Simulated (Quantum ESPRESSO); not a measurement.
# Angle-resolved view of the (100) face of fcc Cu (8-atom slab), part 2 of 4

How far below the vacuum do the levels of the (100) face of fcc Cu (8-atom slab) lie, and where along the normal do they sit?

From the literature, measured:
- Work function, clean Cu(100) surface: 4.65 eV (UPS (He I) secondary electron cut-off, normal emission; single crystal cleaned by Ar+ bombardment and annealing in UHV). “Self-assembly of the chiral donor-acceptor molecule DCzDCN on Cu(100)”, 2023, arxiv:2310.19534.
- Work function, bare Cu(100) surface: 4.73 eV (clean single crystal surface, literature value; cited literature value, quoted in passing; measurement method and temperature not given). Quoted in “Contrasting Mechanisms for Photodissociation of Methyl Halides Adsorbed on Thin Films of C6H6 and C6F6”, 2021, arxiv:2101.10381.

Quantum ESPRESSO 7.5; DFT, PBEsol, plane waves, ultrasoft GBRV pseudopotentials, scalar-relativistic.

So far: The starting structure; Relaxing the atoms.

## 3. Self-consistent run

The self-consistent run comes first.

Contents of scf.in:

```
&control
  calculation = 'scf'
  prefix = 'pes'
  outdir = './tmp'
  pseudo_dir = './pp'
  tprnfor = .true.
/
&system
  ibrav = 0
  nat = 8
  ntyp = 1
  ecutwfc = 40.0
  ecutrho = 200.0
  occupations = 'smearing'
  nbnd = 84
  smearing = 'fd'
  degauss = 0.00367
/
&electrons
  conv_thr = 4.8e-08
  mixing_beta = 0.3
  electron_maxstep = 120
  mixing_mode = 'local-TF'
/
ATOMIC_SPECIES
Cu 63.5460 cu_pbesol_v1.2.uspp.F.UPF
CELL_PARAMETERS angstrom
 2.556191030 0.000000000 0.000000000
 0.000000000 2.556191030 0.000000000
 0.000000000 0.000000000 26.652499020
ATOMIC_POSITIONS crystal
Cu 0.000000000 0.000000000 0.728956730
Cu 0.500000000 0.500000000 0.665337810
Cu 0.000000000 0.000000000 0.599375580
Cu 0.500000000 0.500000000 0.533908640
Cu 0.000000000 0.000000000 0.466091360
Cu 0.500000000 0.500000000 0.400624420
Cu 0.000000000 0.000000000 0.334662190
Cu 0.500000000 0.500000000 0.271043270
K_POINTS automatic
14 14 1 0 0 0
```

The run is started by

```bash
$ OMP_NUM_THREADS=1 mpirun -n 4 pw.x -nk 4 -in scf.in > scf.out
```

Output:

```text
[banner, memory and clock lines left out]
Program PWSCF v.7.5 starts

          URL

     Message from routine setup:
     using ibrav=0 with symmetry is DISCOURAGED, use correct ibrav instead

     G-vector sticks info

     bravais-lattice index     =            0
     lattice parameter (alat)  =       4.8305  a.u.
     unit-cell volume          =    1175.2253 (a.u.)^3
     number of atoms/cell      =            8
     number of atomic types    =            1
     number of electrons       =       152.00
     number of Kohn-Sham states=           84
     kinetic-energy cutoff     =      40.0000  Ry
     charge density cutoff     =     200.0000  Ry
     scf convergence threshold =      4.8E-08
     mixing beta               =       0.3000
     number of iterations used =            8  local-TF  mixing
     Exchange-correlation= SLA  PW   PSX  PSC
                           (   1   4  10   8   0   0   0)

     celldm(1)=   4.830501  celldm(2)=   0.000000  celldm(3)=   0.000000
     celldm(4)=   0.000000  celldm(5)=   0.000000  celldm(6)=   0.000000

     crystal axes: (cart. coord. in units of alat)
               a(1) = (   1.000000   0.000000   0.000000 )
               a(2) = (   0.000000   1.000000   0.000000 )
               a(3) = (   0.000000   0.000000  10.426646 )

     reciprocal axes: (cart. coord. in units 2 pi/alat)
               b(1) = (  1.000000  0.000000  0.000000 )
               b(2) = (  0.000000  1.000000  0.000000 )
               b(3) = (  0.000000  0.000000  0.095908 )

     PseudoPot. # 1 for Cu read from file:
     ./pp/cu_pbesol_v1.2.uspp.F.UPF
     Pseudo is Ultrasoft + core correction, Zval = 19.0
     Generated by new atomic code, or converted to UPF format
     Using radial grid of  867 points,  6 beta functions with:
                l(1) =   0
                l(2) =   0
                l(3) =   1
                l(4) =   1
                l(5) =   2
                l(6) =   2
     Q(r) pseudized with  8 coefficients,  rinner =    1.150   1.150   1.150
                                                       1.150   1.150

     atomic species   valence    mass     pseudopotential
     Cu               19.00    63.54600     Cu( 1.00)

     16 Sym. Ops., with inversion, found ( 8 have fractional translation)

   Cartesian axes

     site n.     atom                  positions (alat units)
         1        Cu     tau(   1) = (   0.0000000   0.0000000   7.6005738  )
         2        Cu     tau(   2) = (   0.5000000   0.5000000   6.9372418  )
         3        Cu     tau(   3) = (   0.0000000   0.0000000   6.2494770  )
         4        Cu     tau(   4) = (   0.5000000   0.5000000   5.5668764  )
         5        Cu     tau(   5) = (   0.0000000   0.0000000   4.8597696  )
         6        Cu     tau(   6) = (   0.5000000   0.5000000   4.1771690  )
         7        Cu     tau(   7) = (   0.0000000   0.0000000   3.4894042  )
         8        Cu     tau(   8) = (   0.5000000   0.5000000   2.8260722  )

     number of k points=    36  Fermi-Dirac smearing, width (Ry)=  0.0037
                       cart. coord. in units 2pi/alat
        k(    1) = (   0.0000000   0.0000000   0.0000000), wk =   0.0102041
        k(    2) = (   0.0000000   0.0714286   0.0000000), wk =   0.0408163
        k(    3) = (   0.0000000   0.1428571   0.0000000), wk =   0.0408163
        k(    4) = (   0.0000000   0.2142857   0.0000000), wk =   0.0408163
        k(    5) = (   0.0000000   0.2857143   0.0000000), wk =   0.0408163
        k(    6) = (   0.0000000   0.3571429   0.0000000), wk =   0.0408163
        k(    7) = (   0.0000000   0.4285714   0.0000000), wk =   0.0408163
        k(    8) = (   0.0000000  -0.5000000   0.0000000), wk =   0.0204082
        k(    9) = (   0.0714286   0.0714286   0.0000000), wk =   0.0408163
        k(   10) = (   0.0714286   0.1428571   0.0000000), wk =   0.0816327
        k(   11) = (   0.0714286   0.2142857   0.0000000), wk =   0.0816327
        k(   12) = (   0.0714286   0.2857143   0.0000000), wk =   0.0816327
        k(   13) = (   0.0714286   0.3571429   0.0000000), wk =   0.0816327
        k(   14) = (   0.0714286   0.4285714   0.0000000), wk =   0.0816327
        k(   15) = (   0.0714286  -0.5000000   0.0000000), wk =   0.0408163
        k(   16) = (   0.1428571   0.1428571   0.0000000), wk =   0.0408163
[...]
k(   29) = (   0.2857143   0.4285714   0.0000000), wk =   0.0816327
        k(   30) = (   0.2857143  -0.5000000   0.0000000), wk =   0.0408163
        k(   31) = (   0.3571429   0.3571429   0.0000000), wk =   0.0408163
        k(   32) = (   0.3571429   0.4285714   0.0000000), wk =   0.0816327
        k(   33) = (   0.3571429  -0.5000000   0.0000000), wk =   0.0408163
        k(   34) = (   0.4285714   0.4285714   0.0000000), wk =   0.0408163
        k(   35) = (   0.4285714  -0.5000000   0.0000000), wk =   0.0408163
        k(   36) = (  -0.5000000  -0.5000000   0.0000000), wk =   0.0102041

     Dense  grid:    56167 G-vectors     FFT dimensions: (  24,  24, 240)

     Smooth grid:    40247 G-vectors     FFT dimensions: (  20,  20, 216)

     Initial potential from superposition of free atoms

     starting charge     144.0000, renormalised to     152.0000

     negative rho (up, down):  1.589E-04 0.000E+00
     Starting wfcs are  104 randomized atomic wfcs

     per-process dynamical memory:   107.3 Mb

     Self-consistent Calculation

     iteration #  1     ecut=    40.00 Ry     beta= 0.30
     Davidson diagonalization with overlap
     ethr =  1.00E-02,  avg # of iterations =  5.0

     negative rho (up, down):  2.896E-02 0.000E+00

     total energy              =   -3224.13845111 Ry
     estimated scf accuracy    <      73.70247709 Ry

     iteration #  2     ecut=    40.00 Ry     beta= 0.30
     Davidson diagonalization with overlap
     ethr =  1.00E-02,  avg # of iterations =  3.4

     negative rho (up, down):  2.730E-02 0.000E+00

     total energy              =   -3227.01815751 Ry
     estimated scf accuracy    <       4.55748578 Ry

     iteration #  3     ecut=    40.00 Ry     beta= 0.30
     Davidson diagonalization with overlap
     ethr =  3.00E-03,  avg # of iterations =  3.6

     negative rho (up, down):  1.222E-02 0.000E+00

     total energy              =   -3227.94493396 Ry
     estimated scf accuracy    <       0.08638834 Ry

     iteration #  4     ecut=    40.00 Ry     beta= 0.30
     Davidson diagonalization with overlap
     ethr =  5.68E-05,  avg # of iterations =  5.6

     negative rho (up, down):  3.791E-04 0.000E+00

     total energy              =   -3227.95956432 Ry
[...]
k = 0.0000 0.0714 0.0000 (  4953 PWs)   bands (ev):

  -105.7871-105.7871-105.7499-105.7495-105.7238-105.7150-105.2885-105.2885
   -63.3527 -63.3510 -63.3135 -63.3083 -63.3034 -63.3031 -63.3030 -63.2926
   -63.2663 -63.2659 -63.2629 -63.2596 -63.2553 -63.2377 -63.2343 -63.2246
   -63.2193 -63.2172 -62.8261 -62.8261 -62.8231 -62.8231 -62.8167 -62.8167
    -2.8236  -2.3584  -1.4762  -0.4147   0.7444   1.4680   1.6459   1.6675
     2.0510   2.1590   2.4264   2.6956   3.0506   3.2963   3.4085   3.4806
     3.5743   3.5753   3.5901   3.5989   3.7708   3.7948   3.8028   4.0477
     4.0716   4.2108   4.2301   4.2741   4.2971   4.3313   4.3873   4.4135
[...]
8.3888  10.9985  11.4314  12.5850

          k = 0.0000 0.1429 0.0000 (  4958 PWs)   bands (ev):

  -105.7863-105.7863-105.7491-105.7488-105.7230-105.7148-105.2879-105.2879
[...]
9.0956  11.3613  11.7800  12.9442

          k = 0.0000 0.2143 0.0000 (  4984 PWs)   bands (ev):

  -105.7851-105.7851-105.7481-105.7479-105.7218-105.7147-105.2870-105.2870
[...]
10.0454  11.9663  12.3462  13.5362

          k = 0.0000 0.2857 0.0000 (  5034 PWs)   bands (ev):

  -105.7839-105.7839-105.7469-105.7468-105.7204-105.7146-105.2859-105.2859
[...]
11.0586  11.3025  11.9725  12.8090

          k = 0.0000 0.3571 0.0000 (  5066 PWs)   bands (ev):

  -105.7827-105.7827-105.7458-105.7458-105.7188-105.7148-105.2850-105.2850
[...]
10.3382  10.5705  11.4836  11.8182

          k = 0.0000 0.4286 0.0000 (  5034 PWs)   bands (ev):

  -105.7819-105.7819-105.7451-105.7451-105.7173-105.7153-105.2844-105.2843
[...]
9.9667  10.0666  11.2058  11.3394

          k = 0.0000-0.5000 0.0000 (  5062 PWs)   bands (ev):

  -105.7816-105.7816-105.7448-105.7448-105.7161-105.7161-105.2841-105.2841
[...]
9.8739   9.8739  11.1366  11.1366

          k = 0.0714 0.0714 0.0000 (  4955 PWs)   bands (ev):

  -105.7868-105.7868-105.7496-105.7493-105.7235-105.7149-105.2883-105.2883
[...]
8.6399  11.1193  11.5481  12.7048

          k = 0.0714 0.1429 0.0000 (  4966 PWs)   bands (ev):

  -105.7860-105.7860-105.7489-105.7486-105.7227-105.7147-105.2877-105.2877
[...]
9.2979  11.4822  11.8961  13.0641

          k = 0.0714 0.2143 0.0000 (  4990 PWs)   bands (ev):

  -105.7849-105.7849-105.7478-105.7476-105.7215-105.7145-105.2867-105.2867
[...]
10.2102  12.0873  12.4623  13.6128

          k = 0.0714 0.2857 0.0000 (  5023 PWs)   bands (ev):

  -105.7836-105.7836-105.7466-105.7465-105.7201-105.7144-105.2857-105.2857
[...]
11.2039  11.4106  12.0691  12.9295

          k = 0.0714 0.3571 0.0000 (  5040 PWs)   bands (ev):

  -105.7825-105.7825-105.7456-105.7455-105.7185-105.7146-105.2848-105.2848
[...]
10.4205  10.6791  11.5618  11.9073

          k = 0.0714 0.4286 0.0000 (  5045 PWs)   bands (ev):

  -105.7817-105.7817-105.7448-105.7448-105.7171-105.7151-105.2841-105.2841
[...]
10.0412  10.1532  11.2723  11.4103

          k = 0.0714-0.5000 0.0000 (  5038 PWs)   bands (ev):

  -105.7814-105.7814-105.7446-105.7446-105.7159-105.7159-105.2839-105.2839
[...]
9.9511   9.9511  11.1990  11.1990

          k = 0.1429 0.1429 0.0000 (  4979 PWs)   bands (ev):

  -105.7852-105.7852-105.7481-105.7479-105.7219-105.7145-105.2870-105.2870
[...]
9.8584  11.8452  12.2424  13.4235

          k = 0.1429 0.2143 0.0000 (  4994 PWs)   bands (ev):

[...]
k = 0.1429 0.2857 0.0000 (  5004 PWs)   bands (ev):

[...]
k = 0.1429-0.5000 0.0000 (  5022 PWs)   bands (ev):

[...]
k = 0.2143 0.3571 0.0000 (  5026 PWs)   bands (ev):

[...]
k = 0.2143 0.4286 0.0000 (  5031 PWs)   bands (ev):

[...]
k = 0.2143-0.5000 0.0000 (  5032 PWs)   bands (ev):

[...]
k = 0.2857 0.2857 0.0000 (  5009 PWs)   bands (ev):

[...]
k = 0.2857 0.3571 0.0000 (  5030 PWs)   bands (ev):

[...]
k = 0.2857 0.4286 0.0000 (  5035 PWs)   bands (ev):

  -105.7790-105.7790-105.7422-105.7422-105.7141-105.7128-105.2815-105.2815
[...]
11.0959  11.3720  12.5335  12.6803

          k = 0.2857-0.5000 0.0000 (  5052 PWs)   bands (ev):

  -105.7787-105.7787-105.7420-105.7420-105.7133-105.7133-105.2812-105.2812
[...]
11.0972  11.0972  12.4179  12.4179

          k = 0.3571 0.3571 0.0000 (  5041 PWs)   bands (ev):

  -105.7787-105.7787-105.7419-105.7419-105.7140-105.7123-105.2812-105.2812
[...]
11.8986  12.1956  13.2369  13.7774

          k = 0.3571 0.4286 0.0000 (  5046 PWs)   bands (ev):

  -105.7780-105.7780-105.7412-105.7412-105.7130-105.7121-105.2805-105.2805
[...]
11.8413  12.0086  13.4246  13.4824

          k = 0.3571-0.5000 0.0000 (  5040 PWs)   bands (ev):

  -105.7778-105.7778-105.7410-105.7410-105.7123-105.7123-105.2803-105.2803
[...]
11.8720  11.8720  13.3044  13.3044

          k = 0.4286 0.4286 0.0000 (  5055 PWs)   bands (ev):

  -105.7774-105.7774-105.7406-105.7406-105.7121-105.7117-105.2799-105.2799
[...]
12.2290  12.9782  13.7747  13.9514

          k = 0.4286-0.5000 0.0000 (  5068 PWs)   bands (ev):

  -105.7771-105.7771-105.7404-105.7404-105.7117-105.7117-105.2796-105.2796
[...]
12.8789  12.8789  14.2259  14.2261

          k =-0.5000-0.5000 0.0000 (  5060 PWs)   bands (ev):

  -105.7769-105.7769-105.7401-105.7401-105.7114-105.7114-105.2794-105.2794
[...]
-63.3118 -63.3118 -63.2877 -63.2877 -63.2830 -63.2830 -63.2604 -63.2604
   -63.2561 -63.2561 -62.8751 -62.8751 -62.8751 -62.8751 -62.8093 -62.8093
     1.5547   1.5547   1.7517   1.7517   2.0402   2.0402   2.1101   2.1101
     2.1665   2.1665   2.4697   2.4697   2.6003   2.6003   2.8372   2.8372
     3.3871   3.3871   3.9701   3.9701   4.4082   4.4082   4.5881   4.5881
     4.6384   4.6384   4.8352   4.8352   4.9568   4.9568   4.9931   4.9931
     5.0049   5.0049   5.0380   5.0380   5.0645   5.0645   5.4415   5.4415
     8.1248   8.1248   9.0447   9.0447  10.3809  10.3809  11.8633  11.8633
    13.6261  13.6261  13.6857  13.6858

     the Fermi energy is     6.5286 ev

!    total energy              =   -3227.97471553 Ry
     estimated scf accuracy    <          4.3E-09 Ry
     smearing contrib. (-TS)   =      -0.00125974 Ry
     internal energy E=F+TS    =   -3227.97345578 Ry

     The total energy is F=E-TS. E is the sum of the following terms:
     one-electron contribution =  -25888.82248254 Ry
     hartree contribution      =   12982.44863573 Ry
     xc contribution           =    -307.12248582 Ry
     ewald contribution        =    9985.52287685 Ry

     convergence has been achieved in  19 iterations

     negative rho (up, down):  7.262E-05 0.000E+00

     Forces acting on atoms (cartesian axes, Ry/au):

     atom    1 type  1   force =     0.00000000    0.00000000   -0.00067671
     atom    2 type  1   force =     0.00000000    0.00000000    0.00023993
     atom    3 type  1   force =     0.00000000    0.00000000    0.00021952
     atom    4 type  1   force =     0.00000000    0.00000000   -0.00926517
     atom    5 type  1   force =     0.00000000    0.00000000    0.00926517
     atom    6 type  1   force =     0.00000000    0.00000000   -0.00021952
     atom    7 type  1   force =     0.00000000    0.00000000   -0.00023993
     atom    8 type  1   force =     0.00000000    0.00000000    0.00067671

     Total force =     0.013146     Total SCF correction =     0.000778

     XML data file, charge density, pseudopotentials, collected wavefunctions

                                        0.00s GPU  (     720 calls)
```

It took 1.7 min on 4 MPI ranks of Intel Xeon Platinum 8488C (Sapphire Rapids), shared host; 6.9 min of CPU time.

This step gave:

* free energy: -43918.8334 eV
* Fermi energy: 6.529 eV

## 4. Planar potential and vacuum level

pp.x writes the bare plus Hartree potential and average.x takes its planar mean, whose flat part in the vacuum is the vacuum level.

Contents of pp.in:

```
&inputpp
  prefix = 'pes'
  outdir = './tmp'
  filplot = 'v.dat'
  plot_num = 11
/
```

Contents of average.in:

```
1
v.dat
1.0
400
3
3.779
```

The run is started by

```bash
$ OMP_NUM_THREADS=1 pp.x -in pp.in > pp.out
$ OMP_NUM_THREADS=1 average.x < average.in > average.out
```

Output:

```text
[banner, memory and clock lines left out]
Program POST-PROC v.7.5 starts

          URL

     ./tmp/pes.save/

     IMPORTANT: XC functional enforced from input :
     Exchange-correlation= PBESOL
                           (   1   4  10   8   0   0   0)
     Any further DFT definition will be discarded
     Please, verify this is what you really want

     G-vector sticks info

     negative rho (up, down):  7.262E-05 0.000E+00

     Calling punch_plot, plot_num =  11
     Writing data to file  v.dat
     Message from routine chdens:
     namelist plot not found or invalid, exiting
```

Elapsed: 3.3 s, on 1 MPI rank.

Numbers from this step:

* work function, upper face: 4.648 eV
* work function, lower face: 4.648 eV

The planar mean, electrostatic potential oscillates, so the rows of the table below give means over windows of 1.73 Å about each position, cut where the curve ends. Its maxima inside the range that stand out by 2 % of the span (Å: eV): 8.1: -2.42, 9.8: -1.94, 11.5: -2.05, 13.3: -1.45, 15.1: -2.05, 16.9: -1.94, 18.6: -2.42. Its minima: 7.2: -20.2, 8.9: -20.6, 10.7: -20.5, 12.4: -20.4, 14.3: -20.4, 16.0: -20.5, 17.7: -20.6, 19.5: -20.2.

From the Fermi level. The planar mean, electrostatic potential by z; means over each step:

```csv
z (Å),"planar mean, electrostatic potential (eV)"
0.86,4.65
2.59,4.65
4.32,4.61
6.05,0.661
7.78,-10.7
9.51,-10.2
11.24,-10.3
12.97,-9.78
14.70,-10.3
16.43,-10.3
18.16,-10.7
19.89,-7.99
21.62,4.39
23.35,4.65
25.08,4.65
```

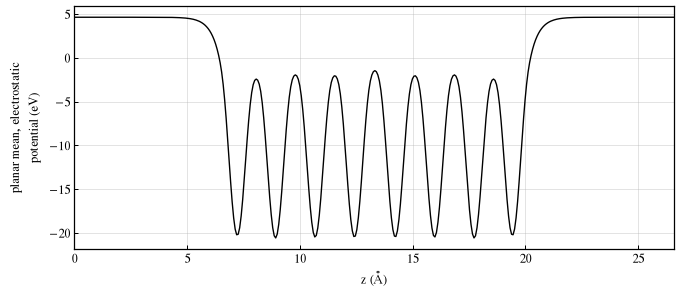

Planar mean, electrostatic potential against z.

[end of part 2 of 4]

[Logs are printed without paths, hosts, clocks, repeated set-up lines and the standing remarks that a program may print on its own settings, such as how far it seeks lower states.]

[Hosts, paths, dates, database ids (printed as entryN), source tags and the programs' standing remarks are cut or masked in the printed files.]

[Maps of the electrostatic potential energy from the unnamed code leave out the sawtooth potential of an applied field or a dipole correction, so their vacuum need not be flat; work functions include it.]
